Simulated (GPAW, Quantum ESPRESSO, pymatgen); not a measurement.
# KCl (Sylvite): is the PBE cell converged?

A determination of KCl (Sylvite) (American Mineralogist 89 204 2004; from the Crystallography Open Database) has the symmetry Fm-3m by its coordinates and, in the standard setting, a = 6.2879 Å, at 298.15 K. Of 2 other database entries left by a screen for date, conditions and known doubts (one for each paper, copies merged, outliers from papers on other subjects dropped), 2 agree within 0.3 % on the edges; their volumes differ by -0.4 to +0.2 %. The calculations give a static lattice, without the thermal and zero-point expansion that the measured cell holds, so a cell somewhat smaller than measured can be the better one. The base settings aren't converged: a higher cutoff moves the PBE volume by +3.7 %. Before PBE is judged against this, how far do numerical settings and the program move its result?

Main program and level: Quantum ESPRESSO 7.5; plane-wave DFT, scalar-relativistic, without spin-orbit coupling; levels PBE, program as each step says.

### 1. The structure

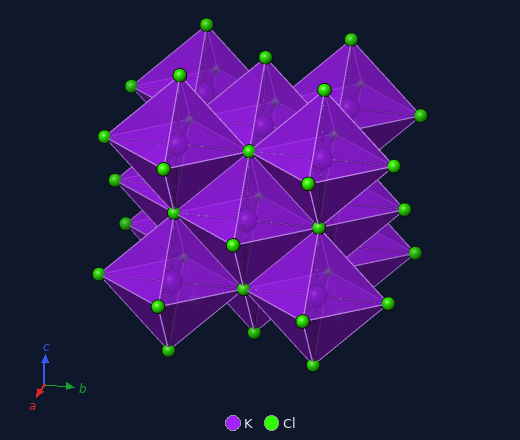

The starting structure, seen slightly off an axis (potassium purple, chlorine green). This picture shows the conventional cell, with its axes. Some periodic images of atoms are drawn too.

### 2. PBE, the base run (Quantum ESPRESSO, GBRV 1.5 ultrasoft)

PBE is the base level; it sets the cell against which the other runs are read. The cutoff is 544 eV.

Contents of pw.in:

```
&control
  calculation = 'vc-relax'
  pseudo_dir = './'
  outdir = './tmp'
  disk_io = 'none'
  tstress = .true.
  tprnfor = .true.
  forc_conv_thr = 3.89e-04
  etot_conv_thr = 1.0e-4
  nstep = 60
/
&system
  ibrav = 0
  nat = 2
  ntyp = 2
  ecutwfc = 40
  ecutrho = 240
  occupations = 'smearing'
  smearing = 'fd'
  degauss = 0.00367
/
&electrons
  conv_thr = 1.0e-08
  mixing_beta = 0.4
  electron_maxstep = 120
/
&ions
/
&cell
  press_conv_thr = 0.15
/
ATOMIC_SPECIES
  K 39.098 k_pbe_v1.4.uspp.F.UPF
  Cl 35.450 cl_pbe_v1.4.uspp.F.UPF
CELL_PARAMETERS angstrom
  0.00000000 3.14395000 3.14395000
  3.14395000 0.00000000 3.14395000
  3.14395000 3.14395000 0.00000000
ATOMIC_POSITIONS crystal
  K 0.00000000 0.00000000 0.00000000
  Cl 0.50000000 0.50000000 0.50000000
K_POINTS automatic
  7 7 7 0 0 0
```

Command:

```console
$ OMP_NUM_THREADS=1 mpirun -n 4 pw.x -nk 4 -in pw.in > pw.x.log
```

The program printed:

```text
Program PWSCF v.7.5 starts

     This program is part of the open-source Quantum ESPRESSO suite
     for quantum simulation of materials; please cite
         "P. Giannozzi et al., J. Phys.:Condens. Matter 21 395502 (2009);
         "P. Giannozzi et al., J. Phys.:Condens. Matter 29 465901 (2017);
         "P. Giannozzi et al., J. Chem. Phys. 152 154105 (2020);
          URL
     in publications or presentations arising from this work. More details at

     Parallel version (MPI & OpenMP), running on       4 processor cores
     Number of MPI processes:                 4
     Threads/MPI process:                     1

     MPI processes distributed on     1 nodes
     181052 MiB available memory on the printing compute node when the environment starts

     Current dimensions of program PWSCF are:
     Max number of different atomic species (ntypx) = 10
     Max number of k-points (npk) =  40000
     Max angular momentum in pseudopotentials (lmaxx) =  4
     Message from routine setup:
     using ibrav=0 with symmetry is DISCOURAGED, use correct ibrav instead

     K-points division:     npool     =       4
     Subspace diagonalization in iterative solution of the eigenvalue problem:
     a serial algorithm will be used

     G-vector sticks info
     --------------------
     sticks:   dense  smooth     PW     G-vecs:    dense   smooth      PW
     Sum        1159     769    241                26301    14331    2421

     Using Slab Decomposition

     bravais-lattice index     =            0
     lattice parameter (alat)  =       8.4021  a.u.
     unit-cell volume          =     419.4242 (a.u.)^3
     number of atoms/cell      =            2
     number of atomic types    =            2
     number of electrons       =        16.00
     number of Kohn-Sham states=           12
     kinetic-energy cutoff     =      40.0000  Ry
     charge density cutoff     =     240.0000  Ry
     scf convergence threshold =      1.0E-08
     mixing beta               =       0.4000
     number of iterations used =            8  plain     mixing
     energy convergence thresh.=      1.0E-04
     force convergence thresh. =      3.9E-04
     press convergence thresh. =      1.5E-01
     Exchange-correlation=  SLA  PW   PBX  PBC
                           (   1   4   3   4   0   0   0)
     nstep                     =           60

     celldm(1)=   8.402132  celldm(2)=   0.000000  celldm(3)=   0.000000
     celldm(4)=   0.000000  celldm(5)=   0.000000  celldm(6)=   0.000000

     crystal axes: (cart. coord. in units of alat)
               a(1) = (   0.000000   0.707107   0.707107 )
               a(2) = (   0.707107   0.000000   0.707107 )
               a(3) = (   0.707107   0.707107   0.000000 )

     reciprocal axes: (cart. coord. in units 2 pi/alat)
               b(1) = ( -0.707107  0.707107  0.707107 )
               b(2) = (  0.707107 -0.707107  0.707107 )
               b(3) = (  0.707107  0.707107 -0.707107 )

     PseudoPot. # 1 for K  read from file:
     ./k_pbe_v1.4.uspp.F.UPF
     Pseudo is Ultrasoft + core correction, Zval =  9.0
     Generated by new atomic code, or converted to UPF format
     Using radial grid of  841 points,  6 beta functions with:
                l(1) =   0
                l(2) =   0
                l(3) =   1
                l(4) =   1
                l(5) =   2
                l(6) =   2
     Q(r) pseudized with  6 coefficients,  rinner =    1.500   1.500   1.500
                                                       1.500   1.500

     PseudoPot. # 2 for Cl read from file:
     ./cl_pbe_v1.4.uspp.F.UPF
     Pseudo is Ultrasoft + core correction, Zval =  7.0
     Generated by new atomic code, or converted to UPF format
     Using radial grid of  909 points,  6 beta functions with:
                l(1) =   0
                l(2) =   0
                l(3) =   1
                l(4) =   1
[...]
Q(r) pseudized with  8 coefficients,  rinner =    1.300   1.300   1.300
                                                       1.300   1.300

     atomic species   valence    mass     pseudopotential
     K                 9.00    39.09800     K ( 1.00)
     Cl                7.00    35.45000     Cl( 1.00)

     48 Sym. Ops., with inversion, found

   Cartesian axes

     site n.     atom                  positions (alat units)
         1        K      tau(   1) = (   0.0000000   0.0000000   0.0000000  )
         2        Cl     tau(   2) = (   0.7071068   0.7071068   0.7071068  )

     number of k points=    20  Fermi-Dirac smearing, width (Ry)=  0.0037
     [... k-point list left out ...]

     Dense  grid:    26301 G-vectors     FFT dimensions: (  45,  45,  45)

     Smooth grid:    14331 G-vectors     FFT dimensions: (  36,  36,  36)

     Estimated max dynamical RAM per process >      46.15 MB

     Estimated total dynamical RAM >     165.34 MB

     Initial potential from superposition of free atoms

     starting charge      15.4966, renormalised to      16.0000

     negative rho (up, down):  1.565E-02 0.000E+00
     Starting wfcs are   12 randomized atomic wfcs

     total cpu time spent up to now is        0.8 secs

     per-process dynamical memory:    44.3 Mb

     Self-consistent Calculation

[...]
celldm(4)=   0.000000  celldm(5)=   0.000000  celldm(6)=   0.000000

     crystal axes: (cart. coord. in units of alat)
               a(1) = (   0.000000   0.708642   0.708642 )
               a(2) = (   0.708642   0.000000   0.708642 )
               a(3) = (   0.708642   0.708642   0.000000 )

     reciprocal axes: (cart. coord. in units 2 pi/alat)
               b(1) = ( -0.705575  0.705575  0.705575 )
               b(2) = (  0.705575 -0.705575  0.705575 )
               b(3) = (  0.705575  0.705575 -0.705575 )

     PseudoPot. # 1 for K  read from file:
     ./k_pbe_v1.4.uspp.F.UPF
     Pseudo is Ultrasoft + core correction, Zval =  9.0
     Generated by new atomic code, or converted to UPF format
     Using radial grid of  841 points,  6 beta functions with:
[...]
Q(r) pseudized with  6 coefficients,  rinner =    1.500   1.500   1.500
                                                       1.500   1.500

     PseudoPot. # 2 for Cl read from file:
     ./cl_pbe_v1.4.uspp.F.UPF
     Pseudo is Ultrasoft + core correction, Zval =  7.0
     Generated by new atomic code, or converted to UPF format
     Using radial grid of  909 points,  6 beta functions with:
[...]
l(2) =   0
                l(3) =   1
                l(4) =   1
                l(5) =   2
                l(6) =   2
     Q(r) pseudized with  8 coefficients,  rinner =    1.300   1.300   1.300
                                                       1.300   1.300

     atomic species   valence    mass     pseudopotential
     K                 9.00    39.09800     K ( 1.00)
     Cl                7.00    35.45000     Cl( 1.00)

     48 Sym. Ops., with inversion, found

   Cartesian axes

     site n.     atom                  positions (alat units)
         1        K      tau(   1) = (   0.0000000  -0.0000000   0.0000000  )
         2        Cl     tau(   2) = (   0.7086419   0.7086419   0.7086419  )

     number of k points=    20  Fermi-Dirac smearing, width (Ry)=  0.0037
     [... k-point list left out ...]

     Dense  grid:    26469 G-vectors     FFT dimensions: (  45,  45,  45)

     Smooth grid:    14331 G-vectors     FFT dimensions: (  36,  36,  36)

     Estimated max dynamical RAM per process >      46.77 MB

     Estimated total dynamical RAM >     167.71 MB

     Initial potential from superposition of free atoms

     starting charge      15.4966, renormalised to      16.0000

[...]
Starting wfcs are   12 randomized atomic wfcs

[...]
per-process dynamical memory:    44.6 Mb

     Self-consistent Calculation

[...]
c_bands:  2 eigenvalues not converged
     c_bands:  3 eigenvalues not converged
     c_bands:  2 eigenvalues not converged
     c_bands:  2 eigenvalues not converged
     c_bands:  3 eigenvalues not converged
[...]
total energy              =     -90.56881329 Ry
[...]
iteration # 11     ecut=    40.00 Ry     beta= 0.40
     Davidson diagonalization with overlap
     ethr =  8.09E-11,  avg # of iterations =  4.8

[...]
total cpu time spent up to now is       16.9 secs

     total energy              =     -90.56881330 Ry
     estimated scf accuracy    <       0.00000002 Ry

     iteration # 12     ecut=    40.00 Ry     beta= 0.40
     Davidson diagonalization with overlap
     ethr =  8.09E-11,  avg # of iterations =  2.0

[...]
total cpu time spent up to now is       17.1 secs

     total energy              =     -90.56881330 Ry
     estimated scf accuracy    <          3.0E-09 Ry

     iteration # 13     ecut=    40.00 Ry     beta= 0.40
     Davidson diagonalization with overlap
     ethr =  1.86E-11,  avg # of iterations =  4.1

     negative rho (up, down):  1.457E-02 0.000E+00

     total cpu time spent up to now is       17.3 secs

     total energy              =     -90.56881330 Ry
     estimated scf accuracy    <          1.7E-09 Ry

     iteration # 14     ecut=    40.00 Ry     beta= 0.40
     Davidson diagonalization with overlap
     ethr =  1.05E-11,  avg # of iterations =  3.0

     negative rho (up, down):  1.457E-02 0.000E+00

     total cpu time spent up to now is       17.6 secs

     total energy              =     -90.56881330 Ry
     estimated scf accuracy    <          3.1E-10 Ry

     iteration # 15     ecut=    40.00 Ry     beta= 0.40
     Davidson diagonalization with overlap
     ethr =  1.91E-12,  avg # of iterations =  4.2

     negative rho (up, down):  1.457E-02 0.000E+00

     total cpu time spent up to now is       17.9 secs

     End of self-consistent calculation
     [... eigenvalues left out ...]
     the Fermi energy is     2.2316 ev

!    total energy              =     -90.56881330 Ry
     estimated scf accuracy    <          5.6E-11 Ry
     smearing contrib. (-TS)   =      -0.00000000 Ry
     internal energy E=F+TS    =     -90.56881330 Ry

     The total energy is F=E-TS. E is the sum of the following terms:
     one-electron contribution =     -30.42458847 Ry
     hartree contribution      =      20.03828538 Ry
     xc contribution           =     -18.59989892 Ry
     ewald contribution        =     -61.58261129 Ry

     convergence has been achieved in  15 iterations

     negative rho (up, down):  1.457E-02 0.000E+00

     Forces acting on atoms (cartesian axes, Ry/au):

     atom    1 type  1   force =    -0.00000000    0.00000000    0.00000000
     atom    2 type  2   force =    -0.00000000    0.00000000    0.00000000

     Total force =     0.000000     Total SCF correction =     0.000000

     Computing stress (Cartesian axis) and pressure

     negative rho (up, down):  1.457E-02 0.000E+00
          total   stress  (Ry/bohr**3)                   (kbar)     P=        0.23
   0.00000156  -0.00000000   0.00000000            0.23       -0.00        0.00
  -0.00000000   0.00000156  -0.00000000           -0.00        0.23       -0.00
   0.00000000  -0.00000000   0.00000156            0.00       -0.00        0.23

     Message from routine punch:
     Nothing written, as per user request (disk_io='none')

     [... timings left out ...]
=------------------------------------------------------------------------------=
   JOB DONE.
=------------------------------------------------------------------------------=
```

Wall time 19 s (4 MPI ranks of Arm Neoverse V2, shared host); peak memory 0.33 GiB.

Relaxation path:

```
step  energy less that of the first step (eV)  largest force (eV/Å)  volume (Å³)
   1                                   0.0000                0.0000        62.15
   2                                   0.0000                0.0000        62.20
   3                                  -0.0001                0.0000        62.25
   4                                  -0.0001                0.0000        62.33
   5                                  -0.0002                0.0000        62.45
   6                                  -0.0002                0.0000        62.56
   7                                  -0.0019                0.0000        62.56
```

```csv
"conventional cell, symmetrised",before,after,change
a (Å),6.288,6.302,+0.2 %
b (Å),6.288,6.302,+0.2 %
c (Å),6.288,6.302,+0.2 %
volume (Å³/atom),31.08,31.28,+0.7 %
```

The relaxed structure:

```
CELL_PARAMETERS angstrom
0.00000 3.15078 3.15078
3.15078 0.00000 3.15078
3.15078 3.15078 0.00000
ATOMIC_POSITIONS crystal
K 0.00000 0.00000 0.00000
Cl 0.50000 0.50000 0.50000
```

Quantum ESPRESSO ends a cell relaxation with one calculation on a basis chosen anew, whose energy isn't comparable with those of the walk. The program keeps the symmetry of the start, so no distortion to lower symmetry was tested.

Conventional cell: a = 6.3015 Å (+0.22 %); volume 31.279 Å³ an atom.

PBE: volume error +0.7 %.

### 3. PBE, k-mesh 4×4×4

This run takes the base input with another k-mesh, to see whether the cell has converged in Brillouin-zone sampling.

pw.in: that of step 2 with these lines changed.

```diff
@@ -42,2 +42,2 @@
 K_POINTS automatic
-  7 7 7 0 0 0
+  4 4 4 0 0 0
```

The program printed:

```text
[banner, memory and clock lines left out]
Program PWSCF v.7.5 starts

          URL

     Message from routine setup:
     using ibrav=0 with symmetry is DISCOURAGED, use correct ibrav instead

     G-vector sticks info

     bravais-lattice index     =            0
     lattice parameter (alat)  =       8.4021  a.u.
     unit-cell volume          =     419.4242 (a.u.)^3
     number of atoms/cell      =            2
[...]
Computing stress (Cartesian axis) and pressure

     negative rho (up, down):  1.457E-02 0.000E+00
          total   stress  (Ry/bohr**3)                   (kbar)     P=        0.26
[...]
0.00000000   0.00000176  -0.00000000            0.00        0.26       -0.00
  -0.00000000  -0.00000000   0.00000176           -0.00       -0.00        0.26

     Message from routine punch:
     Nothing written, as per user request (disk_io='none')

     [... timings left out ...]
[key lines of the parts left out:]
!    total energy              =     -90.56879415 Ry
the Fermi energy is     2.1959 ev
convergence has been achieved in  14 iterations
```

The job ended after 13 s (4 MPI ranks; peak memory 0.33 GiB).

Conventional cell: a = 6.3015 Å (+0.22 %); volume 31.279 Å³ an atom.

PBE, k-mesh 4×4×4: volume error +0.7 %, against +0.7 % for PBE; the edges move by 0.00 % at most.

### 4. PBE, cutoff 735 eV

This run takes the base input with another plane-wave cutoff, for wavefunctions and density alike. Stress converges more slowly with the basis than energy does, so cells feel a low cutoff first.

pw.in: that of step 3 with these lines changed.

```diff
@@ -15,4 +15,4 @@
   ntyp = 2
-  ecutwfc = 40
-  ecutrho = 240
+  ecutwfc = 54
+  ecutrho = 324
   occupations = 'smearing'
@@ -42,2 +42,2 @@
 K_POINTS automatic
-  4 4 4 0 0 0
+  7 7 7 0 0 0
```

The program printed:

```text
[banner, memory and clock lines left out]
Program PWSCF v.7.5 starts

          URL

     Message from routine setup:
     using ibrav=0 with symmetry is DISCOURAGED, use correct ibrav instead

     G-vector sticks info

     bravais-lattice index     =            0
     lattice parameter (alat)  =       8.4021  a.u.
     unit-cell volume          =     419.4242 (a.u.)^3
     number of atoms/cell      =            2
[...]
Computing stress (Cartesian axis) and pressure

     negative rho (up, down):  1.440E-02 0.000E+00
          total   stress  (Ry/bohr**3)                   (kbar)     P=       -0.06
[...]
0.00000000  -0.00000038  -0.00000000            0.00       -0.06       -0.00
  -0.00000000   0.00000000  -0.00000038           -0.00        0.00       -0.06

     Message from routine punch:
     Nothing written, as per user request (disk_io='none')

     [... timings left out ...]
[key lines of the parts left out:]
!    total energy              =     -90.57148627 Ry
the Fermi energy is     1.8940 ev
convergence has been achieved in  15 iterations
```

The job ended after 39 s (4 MPI ranks; peak memory 0.42 GiB).

Conventional cell: a = 6.3783 Å (+1.44 %); volume 32.435 Å³ an atom.

PBE, cutoff 735 eV: volume error +4.4 %, against +0.7 % for PBE; the edges move by 1.22 % at most.

### 5. PBE, cutoff 408 eV

This run takes the base input with another plane-wave cutoff, for wavefunctions and density alike. Stress converges more slowly with the basis than energy does, so cells feel a low cutoff first.

pw.in: that of step 4 with these lines changed.

```diff
@@ -15,4 +15,4 @@
   ntyp = 2
-  ecutwfc = 54
-  ecutrho = 324
+  ecutwfc = 30
+  ecutrho = 180
   occupations = 'smearing'
```

The program printed:

```text
[banner, memory and clock lines left out]
Program PWSCF v.7.5 starts

          URL

     Message from routine setup:
     using ibrav=0 with symmetry is DISCOURAGED, use correct ibrav instead

     G-vector sticks info

     bravais-lattice index     =            0
     lattice parameter (alat)  =       8.4021  a.u.
     unit-cell volume          =     419.4242 (a.u.)^3
     number of atoms/cell      =            2
[...]
Computing stress (Cartesian axis) and pressure

     negative rho (up, down):  1.422E-02 0.000E+00
          total   stress  (Ry/bohr**3)                   (kbar)     P=       -1.24
[...]
-0.00000000  -0.00000846   0.00000000           -0.00       -1.24        0.00
  -0.00000000  -0.00000000  -0.00000846           -0.00       -0.00       -1.24

     Message from routine punch:
     Nothing written, as per user request (disk_io='none')

     [... timings left out ...]
[key lines of the parts left out:]
!    total energy              =     -90.54833240 Ry
the Fermi energy is     2.8442 ev
convergence has been achieved in  15 iterations
```

The job ended after 13 s (4 MPI ranks; peak memory 0.27 GiB).

Conventional cell: a = 6.1664 Å (-1.93 %); volume 29.309 Å³ an atom.

The last calculation, on a fresh basis, leaves -0.12 GPa. That residue limits the comparison, and a cutoff test may show a larger error.

PBE, cutoff 408 eV: volume error -5.7 %, against +0.7 % for PBE; the edges move by 2.14 % at most.

(Continued in part 2 of 2.)

[Logs are printed without paths, hosts, clocks, repeated set-up lines and the standing remarks that a program may print on its own settings, such as how far it seeks lower states.]

[Hosts, paths, dates, database ids (printed as entryN), source tags and the programs' standing remarks are cut or masked in the printed files.]

[Quantum ESPRESSO's closing line is left out.]
